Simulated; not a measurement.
## Be₃N₂: single-point calculation

The run: single-point calculation of Be₃N₂ (5 atoms in the cell). Method and program: DFT LDA, scalar-relativistic, plane waves, PAW, no spin polarisation.

The structure derives from a Materials Project entry. It belongs to a series of runs on one base structure; here: strain -0.0600 x Voigt [1, 0, 0, 0, 0, 0], atoms carried along. Figures and captions count atoms from 1; the log counts them from 0 in places.

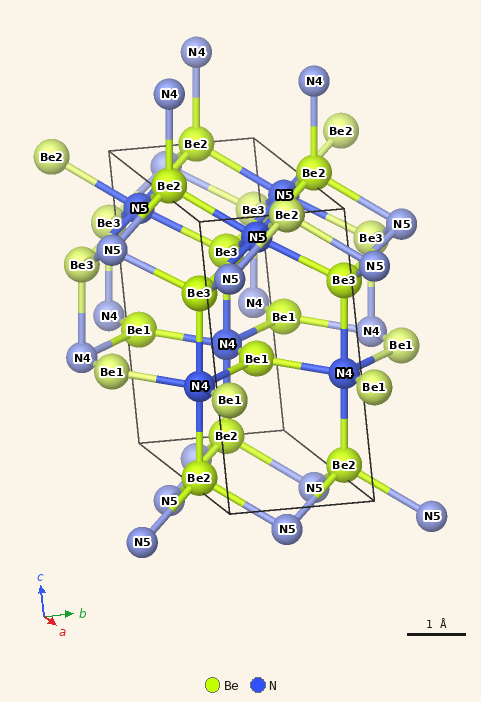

**Figure 1.** The structure as given in the input (ball-and-stick view of the cell 2 times as large as that of the calculation, set on its symmetry axes, seen slightly off an axis; neighbours outside the cell are drawn fainter; atoms are numbered from 1 in the order of the input). Near neighbours in the crystal (not all of them lie inside the picture): Be has 3 N at 1.58 to 1.65 Å; Be has 4 N at 1.66 to 1.84 Å; N has 5 Be at 1.58 to 1.68 Å; N has 6 Be at 1.71 to 1.84 Å.

Input file:
```yaml
crystal:
  lattice:
    - [1.3346167522, 0.819724831, 4.8662156628]
    - [-1.3346167522, 0.819724831, 4.8662156628]
    - [0.0, -1.639449662, 4.8662156628]
  atoms:
    - { symbol: Be, position: [0.85900108, 0.85900108, 0.85900108] }
    - { symbol: Be, position: [0.31769456, 0.31769456, 0.31769456] }
    - { symbol: Be, position: [0.08880677, 0.08880677, 0.08880677] }
    - { symbol: "N", position: [0.20416268, 0.20416268, 0.20416268] }
    - { symbol: "N", position: [0.70843491, 0.70843491, 0.70843491] }
basis:
  ecutwfc: 420
kpoints:
  mp_grid: { grid: [9, 9, 9] }
hamiltonian:
  xc: lda
scf:
  occupations: { method: gaussian, width: 0.05 }
output:
  forces: true
  stress: true
  eigenvalues: true
```

Launch command:
```bash
dft run input.yaml --threads 1 --pin off --max-ram 1228MiB --backend cpu --events-out ev --progress --plain --runs-dir out
```

Log:
```
basis.fft_grid_basis auto: the FFT boxes are laid along the combinations [[1, -1, 0], [1, 0, -1], [1, 0, 0]] of the cell's own vectors, 2.669, 2.798 and 5.112 Å long. The dense box has 18×20×36 points. Along the cell's own vectors, as sized, it would have 36×36×36, 3.60 times as many. Of the 2 symmetry operations that the crystal satisfies within crystal.symmetry.tolerance (time reversal apart; of a slab, those that keep its plane) the dense box along the cell's own vectors carries 2, and the one as laid loses 1 of those. basis.fft_grid_basis: typed keeps the cell's own vectors: state it where this run's energies or levels are differenced outside the engine with another run's, or held beside a run that keeps those vectors.
Engine: dft, aarch64-unknown-linux-gnu
Pseudopotentials: kind: paw
Pseudopotential: Be, paw, valence charge 2, recommended cutoff 420 eV (normal), Be.paw
Pseudopotential: N, paw, valence charge 5, recommended cutoff 420 eV (normal), N.paw
Functional definition: SPW92
  exchange = slater_x
  correlation = pw_c
Crystal: 5 atoms, lattice volume = 31.942 Å³
Basis set: ecut = 420 eV, 639 PW (Γ), FFT grids on a1−a2, a1−a3, a1
Bands: 13, of which v1, the nominal top of the filled ones, is band 8 counted from 1 (7 counted from 0)
Symmetry: 2 space group operations
Space group: Cm (ITA 8), of the structure as read, at distance tolerance 3.2e-5 Å
k-points: 205 of 729 (time reversal used)
Non-local potential: Be, projectors of the file, l = 0: 2, l = 1: 2, l = 2: 1
Non-local potential: N, projectors of the file, l = 0: 2, l = 1: 2, l = 2: 1
PAW form: soft (Blöchl's): semilocal exchange-correlation on the pseudo side does not see the compensation charge
PAW frozen core: Be, regenerated for the run's functional, and the local potential with it (the file was generated under x = pbe(κ = 0.804, μ = 0.2195149727645171), c = pbe(β = 0.06672455060314922))
PAW frozen core: N, regenerated for the run's functional, and the local potential with it (the file was generated under x = pbe(κ = 0.804, μ = 0.2195149727645171), c = pbe(β = 0.06672455060314922))
PAW one-centre angular grid: Be, 110 points (default); XC on 64 Gauss nodes
PAW one-centre angular grid: N, 110 points (default); XC on 64 Gauss nodes
Initial density: superposition of atomic densities (neutral atoms: chi_scale 0, normalization atom), corrected by the library's trained network
Initial wavefunctions: pseudopotential atomic-orbital guess
Functional: x = slater, c = lda
SCF iter   1: F=—  HF=-1018.156112 eV  |F-HF|=—  |Δ(HF+E_count)|=         —  Δρ=7.44e-3  dr2=1.60e-2  ethr=1.77e-3  ⟨swp⟩=5.7  Hψ=16379  notcnv=0
preconditioner: auto → none  [insulator: Δε(μ)=2.470 eV  Ē_g=15.334 eV  σ=0.050 eV  W_gap=1.00  n_scr=2 (ndim 8)  ℏωp=26.3 eV  f_vac=0.000  D(μ)=0.00/eV (n_scr^D=0)  ε∞_Penn≈3.9]
SCF iter   2: F=—  HF=-1018.150167 eV  |F-HF|=—  |Δ(HF+E_count)|=   5.95e-3  Δρ=2.61e-3  dr2=9.51e-4  ethr=1.00e-4  ⟨swp⟩=1.8  Hψ=4831  notcnv=0  defer=47
SCF iter   3: F=—  HF=-1018.149566 eV  |F-HF|=—  |Δ(HF+E_count)|=   6.01e-4  Δρ=7.89e-4  dr2=9.23e-5  ethr=5.94e-6  ⟨swp⟩=2.0  Hψ=3668  notcnv=0
automatic band count: iteration 3 solves 12 bands in place of 13: the levels show a gap, and the empty bands left out lie too high to hold charge; the band table lists the bands solved (type scf.n_extra_bands for more)
SCF iter   4: F=—  HF=-1018.149510 eV  |F-HF|=—  |Δ(HF+E_count)|=   5.56e-5  Δρ=1.53e-4  dr2=2.09e-5  ethr=5.77e-7  ⟨swp⟩=2.2  Hψ=3462  notcnv=0
iter 5 did not close the SCF: its close was put off for the readings that it lacked (scf_convergence_deferred on its scf_iter line)
SCF iter   5: F=-1018.149503 eV  HF=-1018.149503 eV  |F-HF|=6.18e-8  |Δ(HF+E_count)|=   7.06e-6  Δρ=2.20e-5  dr2=8.55e-8  ethr=1.31e-7  ⟨swp⟩=2.1  Hψ=3433  notcnv=0
SCF iter   6: F=-1018.149503 eV  HF=-1018.149503 eV  |F-HF|=2.70e-9  |Δ(HF+E_count)|=   4.35e-8  Δρ=6.06e-6  dr2=5.18e-9  ethr=5.34e-10  ⟨swp⟩=2.3  Hψ=9292  notcnv=0
SCF 1 converged in 6 iterations: F = -1018.149503 eV  dr2 = 5.18e-9
  greatest PAW one-centre occupation: 0.785 electrons in one spin orbital (limit 2), on the N atom at site 3 (counted from 0), in its partial waves of l = 0
```

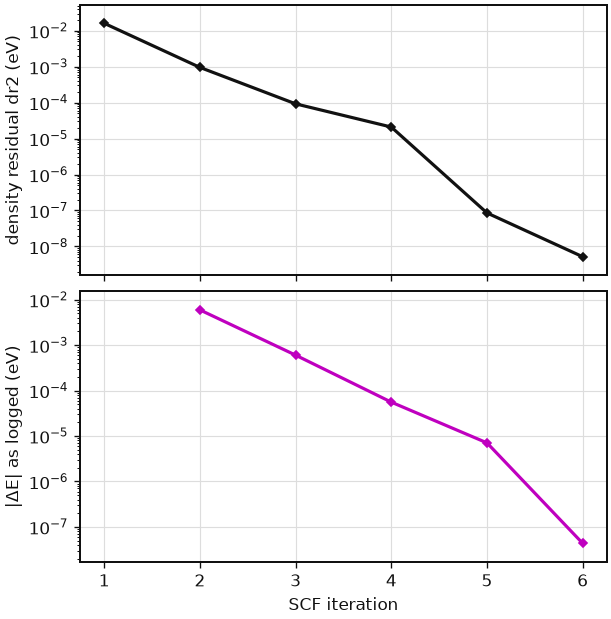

**Figure 2.** Convergence of the self-consistent field: density residual dr2 and size of the energy change against the SCF iteration. The residual falls at every step.

```
SCF converged after 6 iterations
Free energy (F): -1018.149503 eV
Harris-Foulkes:  -1018.149503 eV  (|F-HF|=2.70e-9)
Internal energy: -1018.149503 eV  (E = F + TS)
E sigma→0 (E₀):  -1018.149503 eV
Fermi energy:    10.033329 eV
--- Per-component energies (eV) ---
  E_band       = 33.798376
  E_kinetic    = 338.417131
  E_local      = -400.550953  (includes V_loc(G=0)·N_el)
  E_nonlocal   = 109.470503
  E_hartree    = 126.605612
  E_xc         = -182.085383
  E_vxc        = -220.028664  (∫ρ·V_xc dr)
  E_paw        = -403.357142  (= ΣΔE_a)
  E_vpaw       = -46.720982  (= ΣTr[D̂ρ^β])
  E_aug_tail   = 0.000196  (compensation charges beyond the density's cutoff)
  E_ewald      = -606.900417
  E_core_change = 0.250949  (= ΣΔE_core)
  E_smearing   = -0.000000  (= −TS)
  E_closure    = 0.000000  (closes the sum)
  Σ components = -1018.149503   (vs F -1018.149503, Δ=0.00e0)
--- Forces (eV/Å), atoms counted from 1 ---
  atom   1  Be     0.00000000     0.77894637     0.12515536
  atom   2  Be     0.00000000    -0.33572445    -0.07969455
  atom   3  Be    -0.00000000     0.06157823     0.07966976
  atom   4  N      0.00000000    -0.63236281     0.02832931
  atom   5  N      0.00000000     0.12756240    -0.15344714
  max |Σ_I F_I| component: 1.27e-5 eV/Å
--- Stress (GPa, compression-positive) ---
       29.926994       0.000000      -0.000000
        0.000000      -2.088829      -0.446257
       -0.000000      -0.446256      -3.757239
  P = ⅓ Tr σ = 8.0270 GPa (80.270 kbar)
--- Band table (eV; the first three rows and the last of 205) ---
  k-point 0: bands = ["-8.2869", "-5.9837", "0.3878", "7.0849", "7.6002", "7.7823", "8.3545", "8.7524", "14.7568", "15.8615", "17.6688", "17.8138"]
  k-point 1: bands = ["-8.1081", "-5.8778", "0.6168", "6.1469", "7.3544", "7.4614", "7.7196", "8.4687", "15.1990", "16.5279", "17.6382", "18.1993"]
  k-point 2: bands = ["-7.5916", "-5.5975", "1.2691", "4.1874", "5.8070", "6.8055", "7.3000", "7.8399", "15.8193", "16.4257", "18.0674", "19.2487"]
  k-point 204: bands = ["-7.6782", "-6.6435", "2.8820", "4.5353", "6.6809", "6.9862", "7.8814", "8.0482", "15.9416", "17.2216", "17.8339", "18.7029"]
```

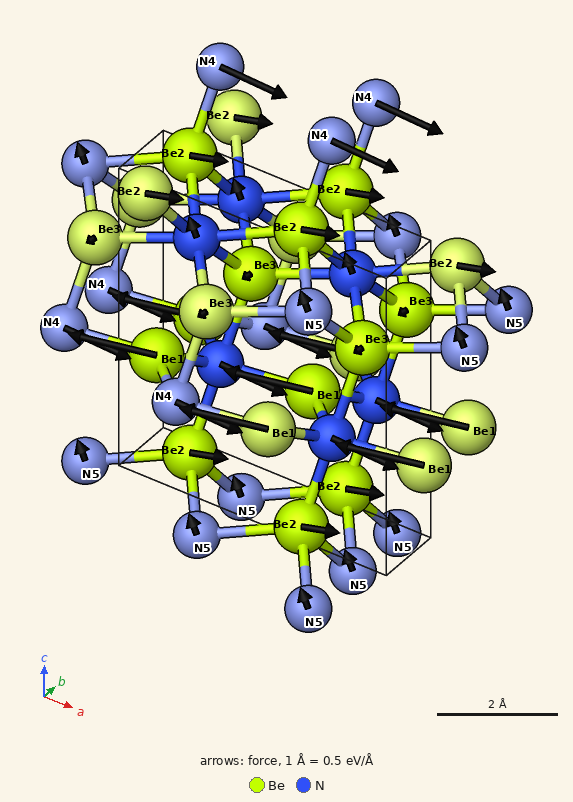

**Figure 3.** Forces on the atoms as black arrows (ball-and-stick view of the cell 2 times as large as that of the calculation, set on its symmetry axes, seen slightly off an axis; neighbours outside the cell are drawn fainter; atoms are numbered from 1 in the order of the input). The largest act on Be1 (0.79 eV/Å); N4 (0.63 eV/Å); Be2 (0.35 eV/Å). The geometry is not a stationary point of this energy.

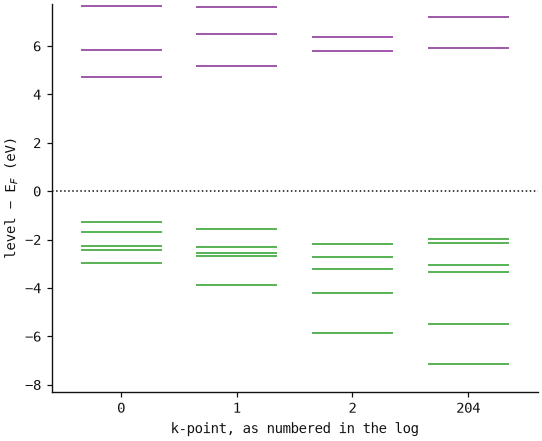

**Figure 4.** Kohn–Sham levels near the Fermi level (dotted) at the few k-points that the log prints; levels within 0.02 eV of each other stand side by side. Among these points the highest filled and lowest empty levels are 6.00 eV apart; the gap on the full mesh, 2.56 eV, has an edge at a point that isn't printed.

Results in brief:

```csv
quantity,value
outcome,converged
space group (tolerance 0.01 Å),Cm (8)
electrons treated,16
free energy,−1018.1495 eV
Fermi energy,10.033 eV
gap on the k-point mesh,2.56 eV
pressure,8.03 GPa
largest force (length of the vector),0.789 eV/Å
hardware,"1 thread of an Arm (aarch64) CPU, shared host"
wall time,14 s
peak memory,0.38 GiB
```
